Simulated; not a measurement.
**CH₅FGeO: a spread of methods and bases**

How do the results and run time of CH₅FGeO respond when the settings are drawn wide?

The runs use an electronic-structure code, Gaussian basis; the settings change from run to run.

## (1) The relaxed structure

The structure was relaxed beforehand with PBE0-D4 in a triple-zeta def2 set.

SMILES `O[CH](F)[GeH3]`, 9 atoms, charge 0, spin multiplicity 1.

Atoms are counted from 1 here; the program's logs count them from 0.

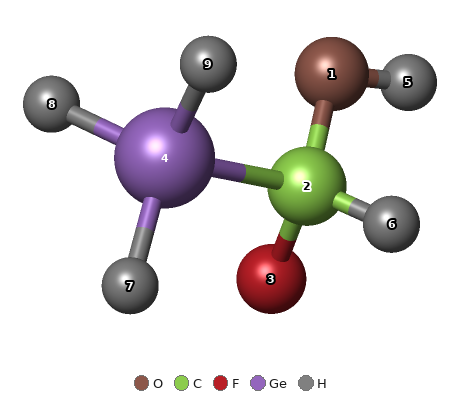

The structure; oxygen brown, carbon green, fluorine red, germanium purple, hydrogen grey; atoms are numbered from 1 in the order of the file.

## (2) r2SCAN0/aug-pcseg-2

Options: atoms shaken by 0.15 Å, finite nuclei, D4 dispersion, relativity set to scalar, the search for lower states set to light.

in.yaml reads:

```yaml
crystal:
  periodic: [false, false, false]
  atoms:
    - {symbol: O, position_ang: [0.084710, 1.331589, -1.020348]}
    - {symbol: C, position_ang: [0.980616, 0.256570, 0.085797]}
    - {symbol: F, position_ang: [1.721959, -0.202664, -0.512008]}
    - {symbol: Ge, position_ang: [-0.903961, -0.960436, 0.395044]}
    - {symbol: H, position_ang: [0.514979, 1.924112, -1.505557]}
    - {symbol: H, position_ang: [0.678656, 0.954866, 0.787933]}
    - {symbol: H, position_ang: [0.009071, -2.066801, 1.388310]}
    - {symbol: H, position_ang: [-1.167679, -1.501021, -1.266661]}
    - {symbol: H, position_ang: [-2.060376, -0.186038, 0.898591]}
basis:
  gaussian: {orbitals: aug-pcseg-2, nuclear_model: gaussian}
hamiltonian: {xc: {name: r2SCAN0}, dispersion: d4, pseudopotentials: {relativity: scalar}}
scf: {lower_state_search: light}
```

Started as:

```
$ dft run in.yaml --threads 4 --pin off --events-out ev --progress --plain --max-ram 10444MiB
```

Log:

```text
Functional definition: r2SCAN0
  name "r2SCAN0"
  cite "Bursch, Neugebauer, Ehlert & Grimme, J. Chem. Phys. 156, 134105 (2022) doi:10.1063/5.0086040"
  cite "Furness, Kaplan, Ning, Perdew & Sun, J. Phys. Chem. Lett. 11, 8208 (2020) doi:10.1021/acs.jpclett.0c02405"
  cite "Furness, Kaplan, Ning, Perdew & Sun, J. Phys. Chem. Lett. 11, 9248 (2020) doi:10.1021/acs.jpclett.0c03077"
  parent r2scan
  parameter a = 0.25
  parameter k0 = 0.174
  parameter k1 = 0.065
  parameter a1 = 4.9479
  exchange = (1 - a)*r2scan_x(k0 = k0, k1 = k1, a1 = a1) + a*exact_x
  correlation = r2scan_c
1384 factors; their error is unknown
mean field evaluation 1: about -62858.5512 eV, gradient 6.0e1 eV
mean field evaluation 2: about -62792.6302 eV, gradient 1.5e2 eV
mean field evaluation 4: about -62864.5541 eV, gradient 7.5e0 eV
mean field evaluation 8: about -62864.6839 eV, gradient 5.4e-2 eV
mean field evaluation 16: about -62864.9593 eV, gradient 1.1e-4 eV
mean field -62864.95925870 eV, -2310.2446413573 hartree, gradient 6.5e-6 eV, S^2 0.000000; 0 other end points of the search recorded, 0 dependent functions left out
reference -62864.95927816 eV, -2310.2446420725 hartree; 30, 30 occupied and 282, 282 virtual orbitals, 1384 factors
Total energy: -62865.00238790 eV, -2310.2462263261 hartree
Relativity: scalar
```

It took 3.6 s on 4 threads of Intel Xeon 6975P-C, shared host; peak memory 0.78 GiB.

## (3) wB97X-V/cc-pVTZ-DK

Options: relativity set to none.

in.yaml reads:

```yaml
crystal:
  periodic: [false, false, false]
  atoms:
    - {symbol: O, position_ang: [0.158164, 1.271095, -1.038187]}
    - {symbol: C, position_ang: [0.603936, 0.473417, -0.010641]}
    - {symbol: F, position_ang: [1.799826, -0.144134, -0.369720]}
    - {symbol: Ge, position_ang: [-0.763579, -0.926591, 0.341590]}
    - {symbol: H, position_ang: [0.741485, 2.032456, -1.130811]}
    - {symbol: H, position_ang: [0.840194, 1.055435, 0.889545]}
    - {symbol: H, position_ang: [-0.212795, -1.880458, 1.411063]}
    - {symbol: H, position_ang: [-1.036660, -1.679103, -0.964886]}
    - {symbol: H, position_ang: [-2.042171, -0.248415, 0.854947]}
basis:
  gaussian: {orbitals: cc-pVTZ-DK}
hamiltonian: {xc: {name: wB97X-V}, pseudopotentials: {relativity: none}}
```

The command is unchanged.

Log:

```text
Functional definition: wB97X-V
  name "wB97X-V"
  cite "Mardirossian & Head-Gordon, Phys. Chem. Chem. Phys. 16, 9904 (2014) doi:10.1039/C3CP54374A"
  cite "Becke, J. Chem. Phys. 107, 8554 (1997) doi:10.1063/1.475007"
  cite "Vydrov & Van Voorhis, J. Chem. Phys. 133, 244103 (2010) doi:10.1063/1.3521275"
  parameter omega = 0.3/bohr
  parameter cx = 0.167
  parameter cx1 = 0.603
  parameter cx2 = 1.194
  parameter css0 = 0.556
  parameter css1 = -0.257
  parameter cos0 = 1.219
  parameter cos1 = -1.850
  parameter b = 6.0
  parameter c = 0.01
  exchange = spin_sum(e_x_unif_sr(omega)*poly(b97_u_x, 1 - cx, cx1, cx2)) + cx*exact_x_sr(omega) + exact_x_lr(omega)
  correlation = spin_sum(e_c_pw_same_spin*poly(b97_u_same, css0, css1))
      + integral(e_c_pw_opposite_spin*poly(b97_u_opposite, cos0, cos1)) + vv10(b, c)
1181 factors; their error is unknown
270 factors; integrals over basis functions are off by at most 6.1e-6 eV
mean field evaluation 1: about -62040.5506 eV, gradient 4.3e1 eV
mean field evaluation 2: about -62040.9023 eV, gradient 4.3e1 eV
mean field evaluation 4: about -62043.3540 eV, gradient 1.4e0 eV
mean field evaluation 8: about -62043.5118 eV, gradient 4.2e-1 eV
mean field evaluation 16: about -62043.5119 eV, gradient 7.8e-5 eV
mean field -62043.51191938 eV, -2280.0570084343 hartree, gradient 7.8e-5 eV, S^2 0.000000; 0 other end points of the search recorded, 0 dependent functions left out
reference -62043.51191740 eV, -2280.0570083617 hartree; 30, 30 occupied and 173, 173 virtual orbitals, 1181 factors
WARN: the results are in doubt because the basis set is contracted for relativity, which is off
Total energy: -62043.51191740 eV, -2280.0570083617 hartree
In doubt: the basis set is contracted for relativity, which is off
```

It took 2.5 s on 4 threads of Intel Xeon 6975P-C, shared host.

## (4) PBEsol/6-31G

This run has atoms shaken by 0.15 Å, finite nuclei.

in.yaml reads:

```yaml
crystal:
  periodic: [false, false, false]
  atoms:
    - {symbol: O, position_ang: [0.205995, 1.229471, -0.912948]}
    - {symbol: C, position_ang: [0.501728, 0.299292, 0.061119]}
    - {symbol: F, position_ang: [1.997109, -0.208418, -0.466909]}
    - {symbol: Ge, position_ang: [-0.711071, -0.917464, 0.358072]}
    - {symbol: H, position_ang: [0.703909, 2.015542, -1.144941]}
    - {symbol: H, position_ang: [0.636854, 0.872542, 1.013579]}
    - {symbol: H, position_ang: [-0.029716, -1.979733, 1.522223]}
    - {symbol: H, position_ang: [-0.996422, -1.490656, -0.755651]}
    - {symbol: H, position_ang: [-1.971149, -0.377372, 0.630458]}
basis:
  gaussian: {orbitals: 6-31G, nuclear_model: gaussian}
hamiltonian: {xc: {name: PBEsol}}
```

Same command.

Log:

```text
Functional definition: PBEsol
  name "PBEsol"
  cite "Perdew et al., Phys. Rev. Lett. 100, 136406 (2008) doi:10.1103/PhysRevLett.100.136406"
  cite "Perdew, Burke & Ernzerhof, Phys. Rev. Lett. 77, 3865 (1996) doi:10.1103/PhysRevLett.77.3865"
  parent pbesol
  exchange = pbesol_x
  correlation = pbesol_c
687 factors; integrals over basis functions are off by at most 6.4e-4 eV
mean field evaluation 1: about -62306.4279 eV, gradient 4.7e1 eV
mean field evaluation 2: about -62298.3654 eV, gradient 8.1e1 eV
mean field evaluation 4: about -62310.2041 eV, gradient 6.5e0 eV
mean field evaluation 8: about -62310.2685 eV, gradient 6.0e-1 eV
mean field evaluation 16: about -62310.2696 eV, gradient 3.2e-5 eV
mean field -62310.26962168 eV, -2289.8601731792 hartree, gradient 3.2e-5 eV, S^2 0.000000; 0 other end points of the search recorded, 0 dependent functions left out
reference -62310.26965856 eV, -2289.8601745344 hartree; 30, 30 occupied and 36, 36 virtual orbitals, 687 factors
Total energy: -62310.26965856 eV, -2289.8601745344 hartree
```

Wall time 0.35 s (4 threads of Intel Xeon 6975P-C, shared host).

## (5) B3LYP/def2-SVPD

This run has a point charge of 1.00 e beside it, D4 dispersion.

in.yaml reads:

```yaml
crystal:
  periodic: [false, false, false]
  atoms:
    - {symbol: O, position_ang: [0.158164, 1.271095, -1.038187]}
    - {symbol: C, position_ang: [0.603936, 0.473417, -0.010641]}
    - {symbol: F, position_ang: [1.799826, -0.144134, -0.369720]}
    - {symbol: Ge, position_ang: [-0.763579, -0.926591, 0.341590]}
    - {symbol: H, position_ang: [0.741485, 2.032456, -1.130811]}
    - {symbol: H, position_ang: [0.840194, 1.055435, 0.889545]}
    - {symbol: H, position_ang: [-0.212795, -1.880458, 1.411063]}
    - {symbol: H, position_ang: [-1.036660, -1.679103, -0.964886]}
    - {symbol: H, position_ang: [-2.042171, -0.248415, 0.854947]}
basis:
  gaussian: {orbitals: def2-SVPD, point_charges: [{charge: 1.00, position_ang: [6.111, 0.656, 0.743]}]}
hamiltonian: {xc: {name: B3LYP}, dispersion: d4}
```

Same command.

Log:

```text
Functional definition: B3LYP
  name "B3LYP"
  cite "Stephens, Devlin, Chabalowski & Frisch, J. Phys. Chem. 98, 11623 (1994) doi:10.1021/j100096a001"
  cite "Becke, Phys. Rev. A 38, 3098 (1988) doi:10.1103/PhysRevA.38.3098"
  cite "Lee, Yang & Parr, Phys. Rev. B 37, 785 (1988) doi:10.1103/PhysRevB.37.785"
  cite "Vosko, Wilk & Nusair, Can. J. Phys. 58, 1200 (1980) doi:10.1139/p80-159"
  parameter a0 = 0.2
  parameter ax = 0.72
  parameter ac = 0.81
  exchange = (1 - a0 - ax)*slater_x + ax*b88_x + a0*exact_x
  correlation = (1 - ac)*vwn_rpa_c + ac*lyp_c
1293 factors; their error is unknown
mean field evaluation 1: about -62386.2458 eV, gradient 5.0e1 eV
mean field evaluation 2: about -62380.2898 eV, gradient 7.6e1 eV
mean field evaluation 4: about -62390.3206 eV, gradient 3.7e0 eV
mean field evaluation 8: about -62390.3391 eV, gradient 4.2e-2 eV
mean field evaluation 16: about -62390.4787 eV, gradient 6.3e-5 eV
mean field -62390.47872114 eV, -2292.8078032164 hartree, gradient 6.3e-5 eV, S^2 0.000000; 0 other end points of the search recorded, 0 dependent functions left out
reference -62390.47899949 eV, -2292.8078134457 hartree; 30, 30 occupied and 114, 114 virtual orbitals, 1293 factors
Total energy: -62390.71225405 eV, -2292.8163853927 hartree
```

Wall time 0.85 s (4 threads of Intel Xeon 6975P-C, shared host).

## (6) BHLYP/STO-3G

Set apart from the defaults: charge +1, multiplicity 2, D4 dispersion.

Edit in.yaml of step 5 so:

```diff
@@ -13,3 +13,6 @@
 basis:
-  gaussian: {orbitals: def2-SVPD, point_charges: [{charge: 1.00, position_ang: [6.111, 0.656, 0.743]}]}
-hamiltonian: {xc: {name: B3LYP}, dispersion: d4}
+  gaussian: {orbitals: STO-3G}
+total_charge: 1
+magnetization: {spin_polarized: true, initial_magnetization: 1}
+hamiltonian: {xc: {name: BHLYP}, dispersion: d4}
+output: {forces: true}
```

Launched as before.

Log:

```text
Functional definition: BHLYP
  name "BHLYP"
  cite "Becke, J. Chem. Phys. 98, 1372 (1993) doi:10.1063/1.464304"
  cite "Becke, Phys. Rev. A 38, 3098 (1988) doi:10.1103/PhysRevA.38.3098"
  cite "Lee, Yang & Parr, Phys. Rev. B 37, 785 (1988) doi:10.1103/PhysRevB.37.785"
  parameter a = 0.5
  exchange = (1 - a)*b88_x + a*exact_x
  correlation = lyp_c
471 factors; integrals over basis functions are off by at most 3.5e-5 eV
mean field evaluation 1: about -61649.5489 eV, gradient 3.3e1 eV
mean field evaluation 2: about -61649.7313 eV, gradient 3.5e1 eV
mean field evaluation 4: about -61658.4682 eV, gradient 4.2e0 eV
mean field evaluation 8: about -61658.7877 eV, gradient 8.8e-1 eV
mean field evaluation 16: about -61659.0549 eV, gradient 3.8e-1 eV
mean field evaluation 32: about -61658.8690 eV, gradient 1.1e0 eV
mean field -61659.05969103 eV, -2265.9286496334 hartree, gradient 1.4e-5 eV, S^2 0.752794; 4 other end points of the search recorded, 0 dependent functions left out
the calculation of the forces begins
reference -61659.05981329 eV, -2265.9286541266 hartree; 30, 29 occupied and 8, 9 virtual orbitals, 471 factors
Total energy: -61659.20805201 eV, -2265.9341017991 hartree
Atom 0 at     0.158164     1.271095    -1.038187 Å, force    -2.261598    -2.166099    -0.064078 eV/Å
Atom 1 at     0.603936     0.473417    -0.010641 Å, force     0.819777     0.963613    -1.511361 eV/Å
Atom 2 at     1.799826    -0.144134    -0.369720 Å, force     0.037628    -0.728804     0.165692 eV/Å
Atom 3 at    -0.763579    -0.926591     0.341590 Å, force    -2.480274    -2.860564     0.888515 eV/Å
Atom 4 at     0.741485     2.032456    -1.130811 Å, force     1.634727     2.271662    -0.408436 eV/Å
Atom 5 at     0.840194     1.055435     0.889545 Å, force    -0.121847     0.088374     1.617781 eV/Å
Atom 6 at    -0.212795    -1.880458     1.411063 Å, force    -0.318038     1.481010    -1.389859 eV/Å
Atom 7 at    -1.036660    -1.679103    -0.964886 Å, force     0.727360     1.268670     1.424395 eV/Å
Atom 8 at    -2.042171    -0.248415     0.854947 Å, force     1.962266    -0.317862    -0.722649 eV/Å
Dipole moment:     0.481617     0.512664     0.123622 e Å
```

Run time: 0.7 s. Hardware: 4 threads of Intel Xeon 6975P-C, shared host.

Largest force 3.889 eV/Å, ⟨S²⟩ 0.753.

(Continued in part 2 of 2.)
